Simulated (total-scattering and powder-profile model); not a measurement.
# PbSe: one structure, two pair distribution functions

PbSe, orthorhombic, space group Cmcm (No. 63), a = 4.310 Å, b = 12.268 Å and c = 4.450 Å (computed by DFT). Both functions were computed from this structure, cut at Q = 35 Å⁻¹.

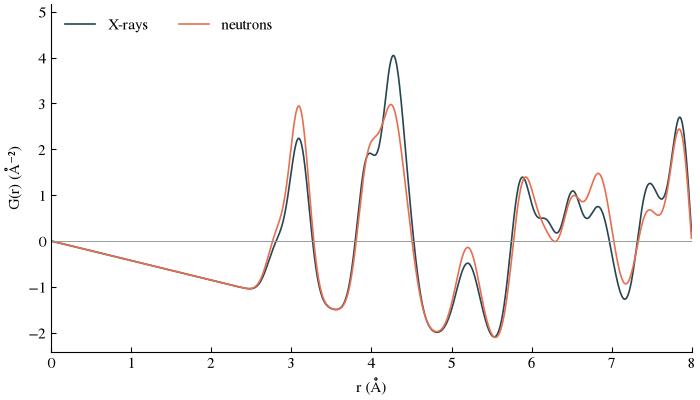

Every pair of atoms contributes at the same distance to both curves, but not with the same weight, since it counts by the product of what both atoms scatter. Pb–Pb pairs, nearest at 3.92 Å, have a weight of 2.00 with X-rays and 1.17 with neutrons (1 would be a pair of average scatterers). X-rays weigh atoms by their electrons (Pb 82 and Se 34), neutrons by nuclear scattering lengths (Pb 9.4 fm and Se 8.0 fm). This is not the usual form of PbSe, which has the space group Fm3̄m.
